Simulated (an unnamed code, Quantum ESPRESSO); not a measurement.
# BaO (Fm-3m): third-order response, part 3 of 3

Aim: Raman and infrared lines of BaO (Fm-3m).

Quantum ESPRESSO 8.0 development, patched; DFT LDA, scalar-relativistic, plane waves, PseudoDojo norm-conserving pseudopotentials.

So far, mean static dielectric tensor (ions relaxed, fixed cell): step 6 (zone-centre analysis) 73.5. The relaxed cell has a = 5.452 Å (conventional setting).

The database entry behind the starting cell differs from later determinations by our own check (about 0.7 % short), so it need not match the best structure at ambient conditions.

## Step 8: Sum rules set otherwise: a sum rule for molecules or wires on a crystal

This rule also removes rotations, which suits wires and not a crystal; it is tried to see the harm.

dynmat.in reads:

```
&INPUT
  fildyn = 'g.dyn'
  asr    = 'one-dim'
  fileig = 'dynmat.eig'
  lperm  = .true.
/
```

Started as:

```console
> dynmat.x -in dynmat.in > dynmat.out
```

Log:

```text
[banner, memory and clock lines left out]
Program DYNMAT v.8.0dev

     Reading Dynamical Matrix from file g.dyn
     ...Force constants read
     ...epsilon and Z* read
     ...Raman cross sections read
asr rotation axis in 1D system=    3
     For the rotational sum rules    1 atoms are taken in another cell, next to their neighbours
     Acoustic Sum Rule: || Z*(ASR) - Z*(orig)|| =    6.849568E-05
     Acoustic Sum Rule: ||dyn(ASR) - dyn(orig)||=    2.079046E-02
     Message from routine dynmat:
     WARNING: the charges keep any dipole. Ignore the strengths of the modes set to zero; with q typed a rigid rotation may get a frequency
     A direction for q was not specified:TO-LO splitting will be absent

     Polarizability (A^3 units)
     multiply by 0.474043 for Clausius-Mossotti correction (not under assume_isolated = 'mt')
        10.730776    0.000000   -0.000000
         0.000000   10.730776    0.000000
        -0.000000    0.000000   10.730776

     IR activities are in (D/A)^2/amu units

# mode   [cm-1]    [THz]      IR
    1     -0.00   -0.0000    8.9050
    2     -0.00   -0.0000    0.2026
    3      0.00    0.0000    3.4550
    4      0.00    0.0000    0.0280
    5     97.90    2.9350   12.5906
    6     97.90    2.9350   12.5906

Electronic dielectric permittivity tensor (relative, adimensional)
         4.328537    0.000000   -0.000000
         0.000000    4.328537    0.000000
        -0.000000    0.000000    4.328537

 ... with zone-center polar mode contributions
         4.328537    0.000000   -0.000000
         0.000000   73.484921    0.000000
        -0.000000    0.000000   73.484921
```

The program raised no error, yet the settings are not those of a careful run.

The fault: a sum rule for molecules or wires on a crystal; 1 optical mode is projected out to zero frequency, as if it were a rotation, and the static dielectric tensor is spoilt.

For a crystal the rule has to be 'simple' or 'crystal'.

Zone-centre frequencies as printed; negative means imaginary. Modes:

```
mode  frequency (cm⁻¹)
   1                 0
   2                 0
   3                 0
   4                 0
   5              97.9
   6              97.9
```

## Step 9: Modes along a direction of q (1 0 0)

A longitudinal polar mode sets up a macroscopic field that stiffens it; the term hangs on the direction from which q goes to zero.

dynmat.in reads:

```
&INPUT
  fildyn = 'g.dyn'
  asr    = 'simple'
  fileig = 'dynmat.eig'
  q(1)   = 1.0
  q(2)   = 0.0
  q(3)   = 0.0
/
```

Started as:

```console
> dynmat.x -in dynmat.in > dynmat.out
```

Log:

```text
[banner, memory and clock lines left out]
Program DYNMAT v.8.0dev

     Reading Dynamical Matrix from file g.dyn
     ...Force constants read
     ...epsilon and Z* read
     ...Raman cross sections read

     Polarizability (A^3 units)
     multiply by 0.474043 for Clausius-Mossotti correction (not under assume_isolated = 'mt')
        10.730776    0.000000   -0.000000
         0.000000   10.730776    0.000000
        -0.000000    0.000000   10.730776

     IR activities are in (D/A)^2/amu units

# mode   [cm-1]    [THz]      IR
    1     -0.00   -0.0000    0.0000
    2      0.00    0.0000    0.0000
    3      0.00    0.0000    0.0000
    4     97.89    2.9348   12.5906
    5     97.89    2.9348   12.5906
    6    403.38   12.0931   12.5906
```

Read from the output:

- highest mode moved by the LO-TO term: 403.4 cm⁻¹

Zone-centre frequencies as printed; negative means imaginary. Modes:

```
mode  frequency (cm⁻¹)
   1                 0
   2                 0
   3                 0
   4             97.89
   5             97.89
   6             403.4
```

The field moves one mode, from 98 to 403 cm⁻¹; the others stay.

## Step 10: A second program

The same cell goes through another code at the same cutoff. The files are of one family, but the unnamed code's library holds files of its own making for some heavy elements, so those for Ba may differ. Its k mesh is centred on Γ.

This step: DFT LDA, scalar-relativistic, plane waves, norm-conserving pseudopotentials of its library (PseudoDojo's, some remade) (unnamed code).

input.yaml reads:

```yaml
crystal:
  lattice:
    - [-2.725958162, 0.0, 2.725958162]
    - [0.0, 2.725958162, 2.725958162]
    - [-2.725958162, 2.725958162, 0.0]
  atoms:
    - { symbol: Ba, position: [0.0, 0.0, 0.0] }
    - { symbol: O, position: [0.5, 0.5, 0.5] }
kpoints:
  mp_grid: { grid: [12, 12, 12] }
hamiltonian:
  xc: lda
  pseudopotentials: { kind: nc, accuracy: standard }
scf:
  occupations: { method: fixed }
output:
  eigenvalues: true
basis:
  ecutwfc: 1142.878
phonons:
  method: dfpt
  dielectric: true
  rigid_motions: translations
  raman: true
```

Started as:

```console
> dft run input.yaml --threads 4 --pin off --max-ram 8192MiB --backend cpu --events-out ev --progress --plain --runs-dir out
```

Log:

```text
Warning: basis.ecutwfc = 1142.878 eV is below the records' recommended 1142.878222 eV, and the density's cutoff is lower with it unless basis.ecutrho_ratio is high enough to keep the records' density cutoff: compare with a run at a higher cutoff
Engine: dft, aarch64-unknown-linux-gnu
Pseudopotentials: kind: nc
Pseudopotential: Ba, nc, valence charge 10, recommended cutoff 770 eV (normal), Ba.nc.paw (PseudoDojo's, or run here from an input of PseudoDojo's; its table is named by hamiltonian.pseudopotentials.accuracy)
Pseudopotential: O, nc, valence charge 6, recommended cutoff 1142.878222 eV (normal), O.nc.paw (PseudoDojo's, or run here from an input of PseudoDojo's; its table is named by hamiltonian.pseudopotentials.accuracy)
Functional definition: SPW92
  exchange = slater_x
  correlation = pw_c
Crystal: 2 atoms, lattice volume = 40.512 Å³
Basis set: ecut = 1142.878 eV, 3527 PW (Γ), exchange–correlation on 90×90×90 points (8 copies of the dense FFT grid, shifted against one another)
Bands: 12, of which v1, the nominal top of the filled ones, is band 8 counted from 1 (7 counted from 0)
Symmetry: 48 space group operations
k-points: 163 of 1728 (irreducible under 8 space group operations, time reversal used)
Non-local potential: Ba, projectors of the file, l = 0: 2, l = 1: 2, l = 2: 2, l = 3: 2
Non-local potential: O, projectors of the file, l = 0: 2, l = 1: 2, l = 2: 1
Initial density: superposition of atomic densities (chi_scale 0.1, normalization cell, long waves kept (reshape's long-wave potential 0.00 eV rms))
Initial wavefunctions: pseudopotential atomic-orbital guess
Functional: x = slater, c = lda
SCF iter   1: F=—  HF=-1216.983197 eV  |F-HF|=—  |Δ(HF+E_count)|=         —  Δρ=9.32e-2  dr2=3.01e0  ethr=3.10e-3  ⟨swp⟩=7.8  Hψ=14348  notcnv=0  defer=297
preconditioner: auto → none  [insulator: Δε(μ)=0.723 eV  Ē_g=12.943 eV  n_scr=14 (ndim 8)  ℏωp=21.8 eV  f_vac=0.000  ε∞_Penn≈3.8]
SCF iter   2: F=—  HF=-1217.128380 eV  |F-HF|=—  |Δ(HF+E_count)|=   1.45e-1  Δρ=8.98e-2  dr2=3.36e0  ethr=3.10e-3  ⟨swp⟩=5.2  Hψ=6772  notcnv=0  defer=307
SCF iter   3: F=—  HF=-1216.356692 eV  |F-HF|=—  |Δ(HF+E_count)|=   7.72e-1  Δρ=1.26e-2  dr2=7.68e-2  ethr=3.10e-3  ⟨swp⟩=3.3  Hψ=3947  notcnv=0  defer=305
SCF iter   4: F=—  HF=-1216.358430 eV  |F-HF|=—  |Δ(HF+E_count)|=   1.74e-3  Δρ=8.23e-3  dr2=3.86e-2  ethr=4.80e-4  ⟨swp⟩=2.9  Hψ=3713  notcnv=0  defer=315
SCF iter   5: F=—  HF=-1216.350281 eV  |F-HF|=—  |Δ(HF+E_count)|=   8.15e-3  Δρ=1.88e-3  dr2=2.15e-3  ethr=2.41e-4  ⟨swp⟩=2.3  Hψ=2720  notcnv=0  defer=304
SCF iter   6: F=—  HF=-1216.349800 eV  |F-HF|=—  |Δ(HF+E_count)|=   4.81e-4  Δρ=3.58e-4  dr2=8.11e-5  ethr=1.34e-5  ⟨swp⟩=3.9  Hψ=3796  notcnv=0  defer=321
SCF iter   7: F=—  HF=-1216.349783 eV  |F-HF|=—  |Δ(HF+E_count)|=   1.75e-5  Δρ=1.64e-4  dr2=1.92e-5  ethr=5.07e-7  ⟨swp⟩=2.5  Hψ=3206  notcnv=0  defer=319
SCF iter   8: F=—  HF=-1216.349782 eV  |F-HF|=—  |Δ(HF+E_count)|=   9.99e-7  Δρ=2.17e-5  dr2=3.32e-7  ethr=1.20e-7  ⟨swp⟩=2.0  Hψ=2259  notcnv=0  defer=301
SCF iter   9: F=—  HF=-1216.349813 eV  |F-HF|=—  |Δ(HF+E_count)|=   3.15e-5  Δρ=3.86e-6  dr2=4.15e-9  ethr=2.08e-9  ⟨swp⟩=2.8  Hψ=3227  notcnv=0  defer=285
SCF iter  10: F=—  HF=-1216.349813 eV  |F-HF|=—  |Δ(HF+E_count)|=   1.31e-9  Δρ=2.84e-6  dr2=3.90e-9  ethr=2.59e-11  ⟨swp⟩=2.5  Hψ=3622  notcnv=0  defer=285
SCF iter  11: F=—  HF=-1216.349813 eV  |F-HF|=—  |Δ(HF+E_count)|=  6.40e-10  Δρ=1.50e-6  dr2=1.07e-9  ethr=2.44e-11  ⟨swp⟩=1.0  Hψ=1956  notcnv=0  defer=285
SCF iter  12: F=-1216.349813 eV  HF=-1216.349813 eV  |F-HF|=2.96e-11  |Δ(HF+E_count)|=  1.67e-10  Δρ=2.68e-7  dr2=3.30e-11  ethr=1.00e-12  ⟨swp⟩=19.6  Hψ=27879  notcnv=0
SCF 1 converged in 12 iterations: F = -1216.349813 eV  dr2 = 3.30e-11
NSCF: frozen V_eff on 2 k-points
DFPT response loops at Γ: preconditioner auto → none (the input reference at scf.mixing.eps_inf says where Resta's filter doesn't serve); β = 0.50; Broyden in place of MSR1
── the response to a field inside a basis, on 12×12×12 k-points: an SCF that follows is theirs, and a resumed run solves both again ──
Bands: 9, of which v1, the nominal top of the filled ones, is band 8 counted from 1 (7 counted from 0)
k-points: 182 of 1728 (irreducible under 12 space group operations)
Initial density: handed on by an earlier stage of this run
Initial wavefunctions: pseudopotential atomic-orbital guess (no wavefunctions were taken with the density)
Eigensolver: Dense (182 Hₖ)
SCF iter   1: F=—  HF=-1216.347797 eV  |F-HF|=—  |Δ(HF+E_count)|=         —  Δρ=8.65e-5  dr2=3.19e-7  ethr=1.00e-1
preconditioner: auto → none  [insulator: Δε(μ)=1.820 eV  Ē_g=10.967 eV  n_scr=14 (ndim 8)  ℏωp=21.8 eV  f_vac=0.000  ε∞_Penn≈5.0]
SCF iter   2: F=—  HF=-1216.347797 eV  |F-HF|=—  |Δ(HF+E_count)|=   5.95e-7  Δρ=4.34e-5  dr2=8.64e-8  ethr=2.00e-9
SCF iter   3: F=—  HF=-1216.347797 eV  |F-HF|=—  |Δ(HF+E_count)|=   2.44e-7  Δρ=2.39e-5  dr2=2.15e-7  ethr=5.40e-10  recentre
SCF iter   4: F=—  HF=-1216.347797 eV  |F-HF|=—  |Δ(HF+E_count)|=   4.19e-8  Δρ=7.53e-7  dr2=1.18e-10  ethr=5.40e-10
SCF iter   5: F=-1216.347797 eV  HF=-1216.347797 eV  |F-HF|=1.14e-12  |Δ(HF+E_count)|=  1.36e-12  Δρ=1.06e-7  dr2=2.61e-12  ethr=1.00e-12
SCF 1 converged in 5 iterations: F = -1216.347797 eV  dr2 = 2.61e-12
DFPT response loops at Γ: mixed as the last ones told, above
DFPT response loops at Γ: mixed as the last ones told, above
DFPT response loops at Γ: mixed as the last ones told, above
SCF converged after 12 iterations
Free energy (F): -1216.349813 eV
Harris-Foulkes:  -1216.349813 eV  (|F-HF|=2.96e-11)
Internal energy: -1216.349813 eV  (E = F + TS)
E sigma→0 (E₀):  -1216.349813 eV
Fermi energy:    8.923256 eV
--- Per-component energies (eV) ---
  E_band       = -9.099817
  E_kinetic    = 479.908374
  E_local      = -633.976428  (includes V_loc(G=0)·N_el)
  E_nonlocal   = 37.239098
  E_hartree    = 189.376107
  E_xc         = -292.753201
  E_vxc        = -271.022975  (∫ρ·V_xc dr)
  E_ewald      = -996.143764
  E_smearing   = -0.000000  (= −TS)
  E_closure    = 0.000000  (closes the sum)
  Σ components = -1216.349813   (vs F -1216.349813, Δ=0.00e0)
--- Band table (eV; the first three rows and the last of 163) ---
  k-point 0: bands = [... 4 lower, -1.1942, 8.3182, 8.3182, 8.3182, 12.4925, 13.5802, 13.5802, 13.5802]
  k-point 1: bands = [... 4 lower, -1.2036, 8.1569, 8.2267, 8.2267, 12.8093, 13.4289, 13.7054, 13.7054]
  k-point 2: bands = [... 4 lower, -1.2288, 7.7823, 7.9924, 7.9924, 13.1667, 13.6944, 14.0681, 14.0681]
  k-point 162: bands = [... 4 lower, -1.8906, 8.6165, 8.6165, 8.9233, 10.6618, 15.1276, 17.3292, 18.1509]
--- Phonons (Γ-DFPT): 2 representative perturbations + reference, on 163 of 1728 k-points (Σ response iterations 6) ---
  k mesh reduced under 8 symmetry operations, with k and −k counted as one. Each operation leaves every solved perturbation unchanged. A smaller set is not considered because the run solves the response to a homogeneous field
  ASR residual: 4.411e-4 → 0.000e0 eV/Å²; symmetrization residual: 5.652e-7 eV/Å²
  ASR residual per site (eV/Å²): 5.28e-5 4.41e-4
  Γ frequencies (cm⁻¹): 0.00 0.00 0.00 77.83 77.83 77.83
  ε∞ (high-frequency dielectric tensor):
        4.261570    -0.000000    -0.000000
        0.000000     4.261570     0.000000
        0.000000    -0.000000     4.261570
  ε⁰ (static dielectric tensor: ions relaxed, cell fixed):
      112.835564    -0.000000    -0.000000
       -0.000000   112.835564     0.000000
       -0.000000     0.000000   112.835564
  ε⁰ − ε∞ (ionic part):
      108.573993    -0.000000    -0.000000
       -0.000000   108.573993     0.000000
       -0.000000     0.000000   108.573993
  softest optical mode at Γ: 77.83 cm⁻¹; the repairs (sum rule, projections) moved no ω² at Γ by more than (2.75 cm⁻¹)²
  Born effective charges Z* (e; rows j = field, columns β = displacement):
    site 0:
         2.78570   -0.00000    0.00000
        -0.00000    2.78570    0.00000
        -0.00000   -0.00000    2.78570
    site 1:
        -2.78570    0.00000    0.00000
         0.00000   -2.78570    0.00000
         0.00000    0.00000   -2.78570
  Z* charge neutrality: 8.518e-6 e pre-enforcement
  k-mesh period / interband length: 46.3 Å / 1.51 Å = 30.67 at k = (0.0000, 0.0000, 0.0000), direct gap 4.174 eV — 14 or more, which is no proof of convergence
  Raman tensors (in the event stream and the table raman_tensors.tsv): an entry may err by 1.5e-3 Å², one of the second-order susceptibility by 1.8e-19 pm/V (basis, points and sum rule); their sum over the sites missed zero by 9.688e-21 Å² ahead of its enforcement
  optical modes at Γ without the LO–TO term, one row a degenerate level:
      ω (cm⁻¹)  modes    IR ((D/Å)²/amu)  static Raman (Å⁴/amu)  depolarisation
         77.83      3            37.4816                 0.0000               —
  optical modes at Γ + LO–TO along q̂ = [1.0000, 0.0000, 0.0000]:
      ω (cm⁻¹)  modes    IR ((D/Å)²/amu)  static Raman (Å⁴/amu)  depolarisation
         77.83      2            24.9877                 0.0000               —
        400.51      1            12.4939                 0.0000               —
  optical modes at Γ + LO–TO along q̂ = [0.0000, 1.0000, 0.0000]:
      ω (cm⁻¹)  modes    IR ((D/Å)²/amu)  static Raman (Å⁴/amu)  depolarisation
         77.83      2            24.9877                 0.0000               —
        400.51      1            12.4939                 0.0000               —
  optical modes at Γ + LO–TO along q̂ = [0.0000, 0.0000, 1.0000]:
      ω (cm⁻¹)  modes    IR ((D/Å)²/amu)  static Raman (Å⁴/amu)  depolarisation
         77.83      2            24.9877                 0.0000               —
        400.51      1            12.4939                 0.0000               —
```

Elapsed: 3.1 min, on 4 threads; peak memory 1.7 GiB; 12 min of CPU time.

Read from the output:

```
gap on the k-mesh                                : 1.739 eV
sum-rule residual before enforcement             : 4.41e-4 eV/Å²
miss of the charge sum rule                      : 8.52e-6 e
highest optical zone-centre mode (no LO-TO term) : 77.83 cm⁻¹
lowest optical zone-centre mode                  : 77.83 cm⁻¹
mean high-frequency dielectric constant          : 4.262
largest Born charge in size (third of the trace) : 2.786 e
mean static dielectric constant                  : 112.8
highest mode moved by the LO-TO term             : 400.5 cm⁻¹
```

Transverse modes. Lines of the infrared spectrum (strongest = 100):

```csv
position (cm⁻¹),label,"IR intensity ((D/Å)²/amu), degenerate modes summed, relative"
78,T1u,100
```

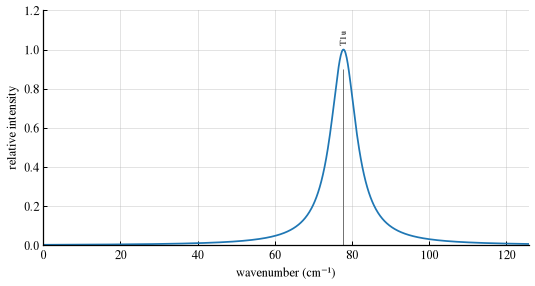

The infrared spectrum, broadened with Lorentzians of width 8 cm⁻¹; bars mark the lines.

## Step 11: The two compared: QE PseudoDojo and the unnamed code, library NC

Numbers from this step:

```yaml
root_mean_square_difference: 20.1 cm⁻¹
largest_difference: 20.1 cm⁻¹
```

Optical modes, paired by symmetry label. Frequencies side by side, by row:

| q (reciprocal lattice) | mode | QE PseudoDojo (cm⁻¹) | unnamed code, library NC (cm⁻¹) |
| --- | --- | --- | --- |
| 0 0 0 | 4 | 97.9 | 77.8 |
| 0 0 0 | 5 | 97.9 | 77.8 |
| 0 0 0 | 6 | 97.9 | 77.8 |

The two runs side by side. Further quantities:

| quantity | QE PseudoDojo | unnamed code, library NC |
| --- | --- | --- |
| mean ε∞ | 4.329 | 4.262 |
| largest Born charge in size (e; the first before, the second after the charge sum rule) | 2.796 | 2.786 |
| summed IR intensity ((D/Å)²/amu) | 37.77 | 37.48 |

At the zone centre the largest difference (acoustic modes at Γ apart) is 21 % of the highest mode.

## Step 12: What came out

| Quantity | Value |
| --- | --- |
| space group after relaxation | Fm-3m |
| volume per atom | 20.3 Å³ |
| gap on the k-mesh | 1.70 eV |
| highest optical zone-centre mode (no LO-TO term) | 97.9 cm⁻¹ |
| highest mode moved by the LO-TO term | 403.4 cm⁻¹ |
| mean high-frequency dielectric constant | 4.33 |
| largest Born charge in size (third of the trace) | 2.80 e |
| mean static dielectric constant | 73.5 |
| imaginary optical modes at the zone centre (no q mesh in this session) | none |
| largest difference from the unnamed code, library NC | 20.1 cm⁻¹ |

What this shows: No mode is Raman active in this structure; the strongest infrared line lies at 98 cm⁻¹. At the LDA level the optical modes of BaO (Fm-3m) at the zone centre (no LO-TO term) lie at 98 cm⁻¹. On other potentials, and in a cell that was not relaxed for them, the second run differs strongly on some modes. Along the directions run, the highest mode that the macroscopic field moves lies at 403 cm⁻¹. Lattice motion raises the mean dielectric constant from 4.329 to 73.49. The Born charge of O is -2.796 e against a formal charge of -2: displacements drive charge along the bonds, a mark of mixed ionic and covalent bonding and of large LO-TO splittings. The Lyddane-Sachs-Teller relation holds: (ωLO/ωTO)² is 16.98 and ε₀/ε∞ is 16.98. QE PseudoDojo and the unnamed code, library NC differ by 20.1 cm⁻¹ in the root mean square and by 20.1 cm⁻¹ at most, 20.5 % of the highest mode compared (acoustic modes at Γ left out); the two use different potentials, and the cell was not relaxed for the second set. These are harmonic frequencies at zero temperature: anharmonic shifts and linewidths and thermal expansion are left out. Spin-orbit coupling is left out, which can matter for the heavy elements here. The published file for Ba has no f projectors, which tends to make oxide cells too large. The total energies of the two programs lie far apart, so at least one potential file in the unnamed code's library differs from the published one read by the first program. The build is a development version in which the Raman tensors of release 7.5 are mended; dynmat.x leaves out the electro-optic term of LO lines.

[Host names and launcher messages were left out of these logs when they were recorded.]

[Logs are printed without paths, hosts, clocks, repeated set-up lines and the standing remarks that a program may print on its own settings, such as how far it seeks lower states.]

[Hosts, paths, dates, database ids (printed as entryN), source tags and the programs' standing remarks are cut or masked in the printed files.]
